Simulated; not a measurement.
## CeTe₃: geometry relaxation (part 1 of 3)

CeTe₃ (Ama2, 8 atoms in the cell), computed with DFT PBE+D3(BJ), scalar-relativistic, plane waves, PAW, no spin polarisation.

The structure derives from an entry of the Crystallography Open Database. Figures and captions count atoms from 1; the log counts them from 0 in places.

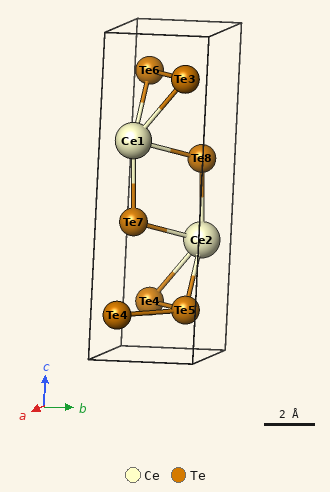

Figure 1. The structure as given in the input (ball-and-stick view of the reduced cell, seen slightly off an axis; atoms are numbered from 1 in the order of the input). An atom can appear more than once, as a periodic image. Near neighbours in the periodic cell (some may lie outside the picture): Ce has 9 Te at 3.22 to 3.38 Å; Te has 2 Ce at 3.37 to 3.38 Å and 4 Te at 3.09 to 3.10 Å; Te has 5 Ce at 3.22 to 3.30 Å.

## Input
```yaml
crystal:
  lattice:
    - [4.3848999751, 0.0, 0.0]
    - [0.0, 12.9864999263, 2.1865999876]
    - [0.0, -12.9864999263, 2.1865999876]
  atoms:
    - { symbol: Ce, position: [0.75, 0.08891, 0.75109] }
    - { symbol: Ce, position: [0.25, 0.75109, 0.08891] }
    - { symbol: Te, position: [0.25, 0.99311, 0.85369] }
    - { symbol: Te, position: [0.75, 0.85369, 0.99311] }
    - { symbol: Te, position: [0.25, 0.35218, 0.49222] }
    - { symbol: Te, position: [0.75, 0.49222, 0.35218] }
    - { symbol: Te, position: [0.75, 0.21373, 0.62207] }
    - { symbol: Te, position: [0.25, 0.62207, 0.21373] }
basis:
  ecutwfc: 420
kpoints:
  mp_grid: { grid: [8, 8, 8] }
hamiltonian:
  xc: pbe
  dispersion: d3bj
scf:
  occupations: { method: gaussian, width: 0.1 }
output:
  forces: true
  stress: true
  eigenvalues: true
relax:
  adjacent_minimum: "off"
  f_tol: 0.005
  max_steps: 80
  cell: { stress_tol: 0.05 }
```

Machine: 4 threads of Intel Xeon (Granite Rapids), 16 GiB of memory available, shared host.

Command:
```bash
dft run input.yaml --threads 4 --pin off --max-ram 10240MiB --backend cpu --events-out ev --progress --plain --runs-dir out
```

## What the program printed
```
basis.fft_grid_basis auto: the FFT boxes are laid along the combinations [[1, 0, 0], [0, 1, 1], [0, 0, 1]] of the cell's own vectors, 4.385, 4.373 and 13.169 Å long. The dense box has 30×30×90 points. Along the cell's own vectors, as sized, it would have 30×90×90, 3.00 times as many. Of the 4 symmetry operations that the crystal satisfies within crystal.symmetry.tolerance (time reversal apart; of a slab, those that keep its plane) the dense box along the cell's own vectors carries 4, and the one as laid loses 2 of those. basis.fft_grid_basis: typed keeps the cell's own vectors: state it where this run's energies or levels are differenced outside the engine with another run's, or held beside a run that keeps those vectors.
band count auto-derived: 79 (N_el = 120.0; filled up to band 60; 72 by the electrons, moments and atoms)
Engine: dft, x86_64-unknown-linux-gnu
Pseudopotentials: kind: paw
Pseudopotential: Ce, paw, valence charge 12, recommended cutoff 420 eV (normal), Ce.paw
Pseudopotential: Te, paw, valence charge 16, recommended cutoff 420 eV (normal), Te.paw
Functional definition: PBE
  parameter kappa = 0.804
  parameter beta = 0.06672455060314922
  exchange = pbe_x(kappa = kappa, mu = beta*pi^2/3)
  correlation = pbe_c(beta = beta)
Crystal: 8 atoms, lattice volume = 249.030 Å³
Basis set: ecut = 420 eV, 4907 PW (Γ), FFT grids on a1, a2+a3, a3, exchange–correlation on 60×60×180 points (8 copies of the dense FFT grid, shifted against one another)
Bands: 79, of which v1, the nominal top of the filled ones, is band 60 counted from 1 (59 counted from 0)
Symmetry: 4 space group operations
Space group: Ama2 (ITA 40), of the structure as read, at distance tolerance 6.3e-5 Å
k-points: 105 of 512 (time reversal used)
Non-local potential: Ce, projectors of the file, l = 0: 3, l = 1: 2, l = 2: 2, l = 3: 3
Non-local potential: Te, projectors of the file, l = 0: 2, l = 1: 2, l = 2: 2, l = 3: 2
PAW form: soft (Blöchl's): semilocal exchange-correlation on the pseudo side does not see the compensation charge
PAW one-centre angular grid: Ce, 590 points (default); XC on 64 Gauss nodes
PAW one-centre angular grid: Te, 590 points (default); XC on 64 Gauss nodes
Initial density: superposition of atomic densities (neutral atoms: chi_scale 0, normalization atom), corrected by the library's trained network
Initial wavefunctions: pseudopotential atomic-orbital guess
Functional: x = pbe(κ = 0.804, μ = 0.2195149727645171), c = pbe(β = 0.06672455060314922)
SCF iter   1: F=—  HF=-55042.317173 eV  |F-HF|=—  |Δ(HF+E_count)|=         —  Δρ=4.45e-3  dr2=4.67e-2  ethr=1.77e-3  ⟨swp⟩=6.0  Hψ=31576  notcnv=0
preconditioner: auto → Kerker (q_TF=auto, 2.416 Å⁻¹)  [metal: Δε(μ)=0.004 eV  Ē_g=5.752 eV  σ=0.100 eV  W_gap=0.03  n_scr=66 (ndim 8)  ℏωp=15.6 eV  f_vac=0.001  D(μ)=21.64/eV (n_scr^D=254)]
SCF iter   2: F=—  HF=-55042.327019 eV  |F-HF|=—  |Δ(HF+E_count)|=   9.85e-3  Δρ=2.73e-3  dr2=1.86e-2  ethr=3.89e-5  ⟨swp⟩=2.5  Hψ=15929  notcnv=0
SCF iter   3: F=—  HF=-55042.333546 eV  |F-HF|=—  |Δ(HF+E_count)|=   6.53e-3  Δρ=2.41e-3  dr2=1.69e-2  ethr=1.55e-5  ⟨swp⟩=1.4  Hψ=8275  notcnv=0
SCF iter   4: F=—  HF=-55042.332442 eV  |F-HF|=—  |Δ(HF+E_count)|=   1.10e-3  Δρ=3.82e-4  dr2=3.32e-3  ethr=1.41e-5  ⟨swp⟩=1.0  Hψ=8122  notcnv=0
SCF iter   5: F=—  HF=-55042.332263 eV  |F-HF|=—  |Δ(HF+E_count)|=   1.79e-4  Δρ=3.16e-4  dr2=1.80e-3  ethr=2.77e-6  ⟨swp⟩=1.0  Hψ=8125  notcnv=0
SCF iter   6: F=—  HF=-55042.332149 eV  |F-HF|=—  |Δ(HF+E_count)|=   1.14e-4  Δρ=1.92e-4  dr2=2.29e-4  ethr=1.50e-6  ⟨swp⟩=2.0  Hψ=9013  notcnv=0
SCF iter   7: F=—  HF=-55042.332216 eV  |F-HF|=—  |Δ(HF+E_count)|=   6.73e-5  Δρ=3.19e-4  dr2=1.23e-4  ethr=1.90e-7  ⟨swp⟩=2.0  Hψ=9658  notcnv=0
SCF iter   8: F=—  HF=-55042.332167 eV  |F-HF|=—  |Δ(HF+E_count)|=   4.92e-5  Δρ=6.41e-5  dr2=8.71e-6  ethr=1.02e-7  ⟨swp⟩=1.3  Hψ=8251  notcnv=0
SCF iter   9: F=—  HF=-55042.332266 eV  |F-HF|=—  |Δ(HF+E_count)|=   9.96e-5  Δρ=4.80e-5  dr2=2.86e-6  ethr=7.26e-9  ⟨swp⟩=2.0  Hψ=11099  notcnv=0  defer=27
SCF iter  10: F=—  HF=-55042.332266 eV  |F-HF|=—  |Δ(HF+E_count)|=   7.69e-7  Δρ=1.49e-5  dr2=3.95e-7  ethr=2.38e-9  ⟨swp⟩=1.5  Hψ=8479  notcnv=0  defer=27
SCF iter  11: F=—  HF=-55042.332266 eV  |F-HF|=—  |Δ(HF+E_count)|=   1.49e-7  Δρ=6.48e-6  dr2=1.09e-7  ethr=3.30e-10  ⟨swp⟩=2.0  Hψ=9396  notcnv=0  defer=27
SCF iter  12: F=-55042.332266 eV  HF=-55042.332266 eV  |F-HF|=1.07e-9  |Δ(HF+E_count)|=   8.36e-8  Δρ=1.84e-6  dr2=7.79e-9  ethr=8.33e-11  ⟨swp⟩=9.0  Hψ=29889  notcnv=0
SCF 1 converged in 12 iterations: F = -55042.332266 eV  dr2 = 7.79e-9
  greatest PAW one-centre occupation: 0.998 electrons in one spin orbital (limit 2), on the Te atom at site 5 (counted from 0), in its partial waves of l = 2
relax step   1: F+E_penalty+E_count = -55042.33226595 eV  Δ(F+E_penalty+E_count) = +0.000e0 eV  max|allowed force component| = 4.797e-1 eV/Å  Δτ_max = 0.0000 Å  P = -2.139 GPa  Ω = 249.030 Å³  (12 SCF iters, dr2 threshold 1.00e-7 eV, accepted)
Crystal: 8 atoms, lattice volume = 235.371 Å³
Basis set: ecut = 420 eV, 4613 PW (Γ), FFT grids on a1, a2+a3, a3, exchange–correlation on 60×60×180 points (8 copies of the dense FFT grid, shifted against one another)
Initial density: handed on by an earlier stage of this run
Initial wavefunctions: those handed on with the density
iter 1 solved again at ethr=3.49e-4 eV; its pass at ethr=3.10e-3 eV (dr2=4.19e-1 eV) is discarded
SCF iter   1: F=—  HF=-55042.517438 eV  |F-HF|=—  |Δ(HF+E_count)|=         —  Δρ=8.06e-3  dr2=4.24e-1  ethr=3.49e-4  ⟨swp⟩=1.2  Hψ=41364  notcnv=0
preconditioner: auto → Kerker (q_TF=auto, 2.439 Å⁻¹)  [metal: Δε(μ)=0.004 eV  Ē_g=8.635 eV  σ=0.100 eV  W_gap=0.02  n_scr=62 (ndim 8)  ℏωp=18.1 eV  f_vac=0.001  D(μ)=11.59/eV (n_scr^D=96)]
SCF iter   2: F=—  HF=-55042.457100 eV  |F-HF|=—  |Δ(HF+E_count)|=   6.03e-2  Δρ=4.62e-3  dr2=1.68e-1  ethr=3.49e-4  ⟨swp⟩=2.1  Hψ=9642  notcnv=0
SCF iter   3: F=—  HF=-55042.429083 eV  |F-HF|=—  |Δ(HF+E_count)|=   2.80e-2  Δρ=2.45e-3  dr2=1.30e-2  ethr=1.40e-4  ⟨swp⟩=2.6  Hψ=14029  notcnv=0  defer=4
SCF iter   4: F=—  HF=-55042.423170 eV  |F-HF|=—  |Δ(HF+E_count)|=   5.91e-3  Δρ=7.22e-4  dr2=2.91e-3  ethr=1.08e-5  ⟨swp⟩=2.0  Hψ=15237  notcnv=0  defer=3
SCF iter   5: F=—  HF=-55042.422921 eV  |F-HF|=—  |Δ(HF+E_count)|=   2.49e-4  Δρ=2.95e-4  dr2=6.32e-4  ethr=2.42e-6  ⟨swp⟩=2.0  Hψ=11166  notcnv=0  defer=3
SCF iter   6: F=—  HF=-55042.422978 eV  |F-HF|=—  |Δ(HF+E_count)|=   5.72e-5  Δρ=2.53e-4  dr2=1.94e-4  ethr=5.26e-7  ⟨swp⟩=2.0  Hψ=11602  notcnv=0  defer=3
SCF iter   7: F=—  HF=-55042.422950 eV  |F-HF|=—  |Δ(HF+E_count)|=   2.82e-5  Δρ=1.07e-4  dr2=7.53e-5  ethr=1.62e-7  ⟨swp⟩=2.2  Hψ=11181  notcnv=0  defer=3
SCF iter   8: F=—  HF=-55042.422947 eV  |F-HF|=—  |Δ(HF+E_count)|=   3.65e-6  Δρ=3.38e-5  dr2=2.42e-5  ethr=6.28e-8  ⟨swp⟩=2.0  Hψ=9264  notcnv=0  defer=3
SCF iter   9: F=—  HF=-55042.422946 eV  |F-HF|=—  |Δ(HF+E_count)|=   3.84e-7  Δρ=2.74e-5  dr2=4.92e-6  ethr=2.01e-8  ⟨swp⟩=2.0  Hψ=10416  notcnv=0  defer=3
SCF iter  10: F=—  HF=-55042.422946 eV  |F-HF|=—  |Δ(HF+E_count)|=   9.34e-8  Δρ=2.77e-5  dr2=1.41e-6  ethr=4.10e-9  ⟨swp⟩=2.1  Hψ=11274  notcnv=0  defer=3
SCF iter  11: F=-55042.422946 eV  HF=-55042.422946 eV  |F-HF|=8.78e-8  |Δ(HF+E_count)|=   4.88e-7  Δρ=7.49e-6  dr2=2.18e-7  ethr=6.67e-10  ⟨swp⟩=7.4  Hψ=35723  notcnv=0
the search or the solves at the SCF's close seem to have found levels that the self-consistency loop had missed (the run counts 1). By its estimate they hold under 1e-12 electrons; where the run keeps them, the occupations were computed again with them
SCF 2 converged in 11 iterations: F = -55042.422946 eV  dr2 = 2.18e-7
relax step   2: F+E_penalty+E_count = -55042.42294555 eV  Δ(F+E_penalty+E_count) = -9.068e-2 eV  max|allowed force component| = 3.983e-1 eV/Å  Δτ_max = 0.1147 Å  P = +1.660 GPa  Ω = 235.371 Å³  energy of the carried Pulay correction = +1.865e-3 eV  (11 SCF iters, dr2 threshold 8.00e-7 eV, accepted)
Crystal: 8 atoms, lattice volume = 233.617 Å³
Basis set: ecut = 420 eV, 4581 PW (Γ), FFT grids on a1, a2+a3, a3, exchange–correlation on 60×60×180 points (8 copies of the dense FFT grid, shifted against one another)
iter 1 solved again at ethr=6.42e-4 eV; its pass at ethr=3.10e-3 eV (dr2=7.70e-1 eV) is discarded
SCF iter   1: F=—  HF=-55042.580564 eV  |F-HF|=—  |Δ(HF+E_count)|=         —  Δρ=1.13e-2  dr2=7.69e-1  ethr=6.42e-4  ⟨swp⟩=1.0  Hψ=42989  notcnv=0
preconditioner: auto → Kerker (q_TF=auto, 2.442 Å⁻¹)  [metal: Δε(μ)=0.004 eV  Ē_g=8.540 eV  σ=0.100 eV  W_gap=0.02  n_scr=62 (ndim 8)  ℏωp=18.2 eV  f_vac=0.001  D(μ)=16.36/eV (n_scr^D=190)]
SCF iter   2: F=—  HF=-55042.508524 eV  |F-HF|=—  |Δ(HF+E_count)|=   7.20e-2  Δρ=5.75e-3  dr2=2.66e-1  ethr=6.41e-4  ⟨swp⟩=2.2  Hψ=9318  notcnv=0
SCF iter   3: F=—  HF=-55042.481172 eV  |F-HF|=—  |Δ(HF+E_count)|=   2.74e-2  Δρ=9.96e-4  dr2=9.45e-3  ethr=2.21e-4  ⟨swp⟩=2.2  Hψ=11751  notcnv=0
SCF iter   4: F=—  HF=-55042.481318 eV  |F-HF|=—  |Δ(HF+E_count)|=   1.46e-4  Δρ=1.12e-3  dr2=3.50e-3  ethr=7.87e-6  ⟨swp⟩=2.2  Hψ=11019  notcnv=0
SCF iter   5: F=—  HF=-55042.480643 eV  |F-HF|=—  |Δ(HF+E_count)|=   6.75e-4  Δρ=5.57e-4  dr2=1.56e-3  ethr=2.92e-6  ⟨swp⟩=2.0  Hψ=9733  notcnv=0
SCF iter   6: F=—  HF=-55042.480394 eV  |F-HF|=—  |Δ(HF+E_count)|=   2.49e-4  Δρ=1.66e-4  dr2=2.77e-4  ethr=1.30e-6  ⟨swp⟩=2.0  Hψ=10429  notcnv=0
SCF iter   7: F=—  HF=-55042.480457 eV  |F-HF|=—  |Δ(HF+E_count)|=   6.31e-5  Δρ=9.33e-5  dr2=4.82e-5  ethr=2.30e-7  ⟨swp⟩=2.0  Hψ=13361  notcnv=0
SCF iter   8: F=—  HF=-55042.480453 eV  |F-HF|=—  |Δ(HF+E_count)|=   4.19e-6  Δρ=7.25e-5  dr2=1.42e-5  ethr=4.02e-8  ⟨swp⟩=1.7  Hψ=9650  notcnv=0
SCF iter   9: F=—  HF=-55042.480450 eV  |F-HF|=—  |Δ(HF+E_count)|=   3.51e-6  Δρ=2.15e-5  dr2=3.66e-6  ethr=1.18e-8  ⟨swp⟩=2.1  Hψ=12407  notcnv=0
SCF iter  10: F=—  HF=-55042.480449 eV  |F-HF|=—  |Δ(HF+E_count)|=   1.24e-7  Δρ=1.90e-5  dr2=1.42e-6  ethr=3.05e-9  ⟨swp⟩=1.4  Hψ=8492  notcnv=0
SCF iter  11: F=-55042.480449 eV  HF=-55042.480449 eV  |F-HF|=2.40e-7  |Δ(HF+E_count)|=   2.12e-7  Δρ=1.09e-5  dr2=2.92e-7  ethr=6.67e-10  ⟨swp⟩=7.8  Hψ=39513  notcnv=0
SCF 3 converged in 11 iterations: F = -55042.480449 eV  dr2 = 2.92e-7
relax step   3: F+E_penalty+E_count = -55042.48044893 eV  Δ(F+E_penalty+E_count) = -5.750e-2 eV  max|allowed force component| = 1.886e-1 eV/Å  Δτ_max = 0.1905 Å  P = +0.201 GPa  Ω = 233.617 Å³  energy of the carried Pulay correction = +2.112e-3 eV  (11 SCF iters, dr2 threshold 8.00e-7 eV, accepted)
Crystal: 8 atoms, lattice volume = 236.686 Å³
Basis set: ecut = 420 eV, 4661 PW (Γ), FFT grids on a1, a2+a3, a3, exchange–correlation on 60×60×180 points (8 copies of the dense FFT grid, shifted against one another)
iter 1 solved again at ethr=2.55e-4 eV; its pass at ethr=3.10e-3 eV (dr2=3.06e-1 eV) is discarded
SCF iter   1: F=—  HF=-55042.533362 eV  |F-HF|=—  |Δ(HF+E_count)|=         —  Δρ=5.99e-3  dr2=3.09e-1  ethr=2.55e-4  ⟨swp⟩=1.1  Hψ=40051  notcnv=0
preconditioner: auto → Kerker (q_TF=auto, 2.436 Å⁻¹)  [metal: Δε(μ)=0.013 eV  Ē_g=8.585 eV  σ=0.100 eV  W_gap=0.07  n_scr=62 (ndim 8)  ℏωp=18.1 eV  f_vac=0.001  D(μ)=11.94/eV (n_scr^D=96)]
SCF iter   2: F=—  HF=-55042.514773 eV  |F-HF|=—  |Δ(HF+E_count)|=   1.86e-2  Δρ=3.17e-3  dr2=1.12e-1  ethr=2.55e-4  ⟨swp⟩=1.0  Hψ=8295  notcnv=0
SCF iter   3: F=—  HF=-55042.505749 eV  |F-HF|=—  |Δ(HF+E_count)|=   9.02e-3  Δρ=5.51e-4  dr2=4.94e-3  ethr=9.36e-5  ⟨swp⟩=2.0  Hψ=9576  notcnv=0
SCF iter   4: F=—  HF=-55042.505549 eV  |F-HF|=—  |Δ(HF+E_count)|=   2.00e-4  Δρ=6.71e-4  dr2=1.36e-3  ethr=4.12e-6  ⟨swp⟩=2.1  Hψ=12592  notcnv=0
SCF iter   5: F=—  HF=-55042.505258 eV  |F-HF|=—  |Δ(HF+E_count)|=   2.92e-4  Δρ=3.04e-4  dr2=8.36e-4  ethr=1.14e-6  ⟨swp⟩=1.9  Hψ=10664  notcnv=0
SCF iter   6: F=—  HF=-55042.505168 eV  |F-HF|=—  |Δ(HF+E_count)|=   9.01e-5  Δρ=1.17e-4  dr2=1.15e-4  ethr=6.97e-7  ⟨swp⟩=2.0  Hψ=11446  notcnv=0
SCF iter   7: F=—  HF=-55042.505244 eV  |F-HF|=—  |Δ(HF+E_count)|=   7.60e-5  Δρ=1.39e-4  dr2=4.21e-5  ethr=9.57e-8  ⟨swp⟩=2.0  Hψ=11358  notcnv=0
SCF iter   8: F=—  HF=-55042.505233 eV  |F-HF|=—  |Δ(HF+E_count)|=   1.12e-5  Δρ=2.21e-5  dr2=8.23e-6  ethr=3.51e-8  ⟨swp⟩=1.9  Hψ=9286  notcnv=0
SCF iter   9: F=—  HF=-55042.505232 eV  |F-HF|=—  |Δ(HF+E_count)|=   4.99e-7  Δρ=1.35e-5  dr2=8.11e-7  ethr=6.86e-9  ⟨swp⟩=2.0  Hψ=11222  notcnv=0
SCF iter  10: F=-55042.505232 eV  HF=-55042.505232 eV  |F-HF|=8.74e-8  |Δ(HF+E_count)|=   2.56e-8  Δρ=3.82e-6  dr2=1.41e-7  ethr=6.67e-10  ⟨swp⟩=8.0  Hψ=39290  notcnv=0
SCF 4 converged in 10 iterations: F = -55042.505232 eV  dr2 = 1.41e-7
relax step   4: F+E_penalty+E_count = -55042.50523191 eV  Δ(F+E_penalty+E_count) = -2.478e-2 eV  max|allowed force component| = 2.140e-2 eV/Å  Δτ_max = 0.0798 Å  P = +0.093 GPa  Ω = 236.686 Å³  energy of the carried Pulay correction = +1.681e-3 eV  (10 SCF iters, dr2 threshold 8.00e-7 eV, accepted)
Crystal: 8 atoms, lattice volume = 237.305 Å³
Basis set: ecut = 420 eV, 4685 PW (Γ), FFT grids on a1, a2+a3, a3, exchange–correlation on 60×60×180 points (8 copies of the dense FFT grid, shifted against one another)
iter 1 solved again at ethr=2.09e-6 eV; its pass at ethr=3.10e-3 eV (dr2=2.51e-3 eV) is discarded
SCF iter   1: F=—  HF=-55042.506138 eV  |F-HF|=—  |Δ(HF+E_count)|=         —  Δρ=6.14e-4  dr2=2.78e-3  ethr=2.09e-6  ⟨swp⟩=2.0  Hψ=36860  notcnv=0
preconditioner: auto → Kerker (q_TF=auto, 2.435 Å⁻¹)  [metal: Δε(μ)=0.005 eV  Ē_g=8.554 eV  σ=0.100 eV  W_gap=0.03  n_scr=62 (ndim 8)  ℏωp=18.0 eV  f_vac=0.001  D(μ)=13.63/eV (n_scr^D=130)]
SCF iter   2: F=—  HF=-55042.505753 eV  |F-HF|=—  |Δ(HF+E_count)|=   3.85e-4  Δρ=3.38e-4  dr2=1.13e-3  ethr=2.09e-6  ⟨swp⟩=1.0  Hψ=8295  notcnv=0
SCF iter   3: F=—  HF=-55042.505550 eV  |F-HF|=—  |Δ(HF+E_count)|=   2.03e-4  Δρ=1.06e-4  dr2=4.37e-5  ethr=9.38e-7  ⟨swp⟩=2.4  Hψ=12518  notcnv=0
SCF iter   4: F=—  HF=-55042.505618 eV  |F-HF|=—  |Δ(HF+E_count)|=   6.82e-5  Δρ=1.19e-4  dr2=2.46e-5  ethr=3.64e-8  ⟨swp⟩=2.3  Hψ=14460  notcnv=0
SCF iter   5: F=—  HF=-55042.505609 eV  |F-HF|=—  |Δ(HF+E_count)|=   9.52e-6  Δρ=2.95e-5  dr2=5.56e-6  ethr=2.05e-8  ⟨swp⟩=2.0  Hψ=9215  notcnv=0
SCF iter   6: F=—  HF=-55042.505609 eV  |F-HF|=—  |Δ(HF+E_count)|=   1.33e-7  Δρ=2.79e-5  dr2=1.04e-6  ethr=4.63e-9  ⟨swp⟩=2.0  Hψ=10785  notcnv=0
SCF iter   7: F=—  HF=-55042.505608 eV  |F-HF|=—  |Δ(HF+E_count)|=   3.00e-7  Δρ=9.37e-6  dr2=3.18e-7  ethr=8.68e-10  ⟨swp⟩=2.0  Hψ=9907  notcnv=0
SCF iter   8: F=—  HF=-55042.505608 eV  |F-HF|=—  |Δ(HF+E_count)|=   1.96e-8  Δρ=2.73e-6  dr2=1.04e-7  ethr=2.65e-10  ⟨swp⟩=2.0  Hψ=10321  notcnv=0
SCF iter   9: F=-55042.505608 eV  HF=-55042.505608 eV  |F-HF|=1.98e-8  |Δ(HF+E_count)|=   7.33e-9  Δρ=1.52e-6  dr2=2.13e-8  ethr=4.35e-11  ⟨swp⟩=5.7  Hψ=30077  notcnv=0
the search or the solves at the SCF's close seem to have found levels that the self-consistency loop had missed (the run counts 1). By its estimate they hold under 1e-12 electrons; where the run keeps them, the occupations were computed again with them
SCF 5 converged in 9 iterations: F = -55042.505608 eV  dr2 = 2.13e-8
  greatest PAW one-centre occupation: 0.998 electrons in one spin orbital (limit 2), on the Te atom at site 4 (counted from 0), in its partial waves of l = 2
relax step   5: F+E_penalty+E_count = -55042.50560843 eV  Δ(F+E_penalty+E_count) = -3.765e-4 eV  max|allowed force component| = 1.081e-2 eV/Å  Δτ_max = 0.0103 Å  P = -0.034 GPa  Ω = 237.305 Å³  energy of the carried Pulay correction = +1.594e-3 eV  (9 SCF iters, dr2 threshold 5.22e-8 eV, accepted)
Crystal: 8 atoms, lattice volume = 237.226 Å³
Basis set: ecut = 420 eV, 4669 PW (Γ), FFT grids on a1, a2+a3, a3, exchange–correlation on 60×60×180 points (8 copies of the dense FFT grid, shifted against one another)
iter 1 solved again at ethr=9.73e-8 eV; its pass at ethr=3.10e-3 eV (dr2=1.17e-4 eV) is discarded
SCF iter   1: F=—  HF=-55042.505643 eV  |F-HF|=—  |Δ(HF+E_count)|=         —  Δρ=1.33e-4  dr2=1.29e-4  ethr=9.73e-8  ⟨swp⟩=2.0  Hψ=36322  notcnv=0
preconditioner: auto → Kerker (q_TF=auto, 2.435 Å⁻¹)  [metal: Δε(μ)=0.005 eV  Ē_g=8.556 eV  σ=0.100 eV  W_gap=0.03  n_scr=62 (ndim 8)  ℏωp=18.0 eV  f_vac=0.001  D(μ)=13.56/eV (n_scr^D=122)]
SCF iter   2: F=—  HF=-55042.505634 eV  |F-HF|=—  |Δ(HF+E_count)|=   9.57e-6  Δρ=7.25e-5  dr2=5.22e-5  ethr=9.73e-8  ⟨swp⟩=1.0  Hψ=8295  notcnv=0
SCF iter   3: F=—  HF=-55042.505733 eV  |F-HF|=—  |Δ(HF+E_count)|=   9.97e-5  Δρ=1.49e-5  dr2=3.19e-6  ethr=4.35e-8  ⟨swp⟩=2.0  Hψ=9547  notcnv=0
SCF iter   4: F=—  HF=-55042.505696 eV  |F-HF|=—  |Δ(HF+E_count)|=   3.71e-5  Δρ=1.87e-5  dr2=8.27e-7  ethr=2.66e-9  ⟨swp⟩=2.0  Hψ=14412  notcnv=0
SCF iter   5: F=—  HF=-55042.505696 eV  |F-HF|=—  |Δ(HF+E_count)|=   1.98e-7  Δρ=8.26e-6  dr2=3.48e-7  ethr=6.90e-10  ⟨swp⟩=1.9  Hψ=10396  notcnv=0
SCF iter   6: F=—  HF=-55042.505696 eV  |F-HF|=—  |Δ(HF+E_count)|=   4.40e-8  Δρ=2.86e-6  dr2=8.66e-8  ethr=2.90e-10  ⟨swp⟩=1.6  Hψ=8799  notcnv=0
SCF iter   7: F=—  HF=-55042.505696 eV  |F-HF|=—  |Δ(HF+E_count)|=   1.75e-9  Δρ=2.78e-6  dr2=1.84e-8  ethr=7.22e-11  ⟨swp⟩=1.9  Hψ=10387  notcnv=0
SCF iter   8: F=-55042.505696 eV  HF=-55042.505696 eV  |F-HF|=2.33e-9  |Δ(HF+E_count)|=   3.91e-9  Δρ=6.71e-7  dr2=3.92e-9  ethr=8.53e-12  ⟨swp⟩=5.0  Hψ=30185  notcnv=0
SCF 6 converged in 8 iterations: F = -55042.505696 eV  dr2 = 3.92e-9
```

The PBE+D3(BJ) cell relaxation behind this (8 atoms in its input) took 3.9 min of wall time on 4 threads of Intel Xeon 6975P-C (Granite Rapids). The machine was shared with other jobs. The program was a development build.
